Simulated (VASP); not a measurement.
# BaTiO₃: density of states

BaTiO₃ (space group R3m, No. 160), a = 5.674 Å and c = 6.986 Å. Calculated in VASP with the AM05 functional (8 × 8 × 8 k-points). The cell was relaxed with AM05. Zero is the top of the valence band.

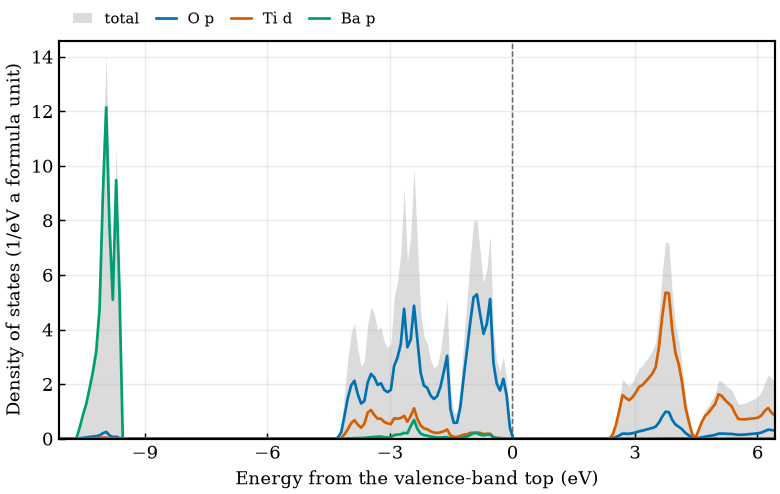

**How wide is the gap?** 2.42 eV.

**Which orbitals make up the uppermost eV of the valence band?** Mostly O p (about 70 %).

**And the first eV of empty states?** Mostly Ti d (about 75 %).

AM05 as a rule gives too small a gap, so the measured one is probably larger. Shares are parts of the total, and like the curves by orbital they count only what lies inside spheres round the atoms. BaTiO₃ is reported in other crystal structures too.

The run (VASP, SCF and DOS, AM05, BaTiO3, 5 atoms, k-mesh 8×8×8, cutoff 520 eV) took 27 s on 4 MPI ranks of AMD EPYC 9R14 (Zen 4), shared host.
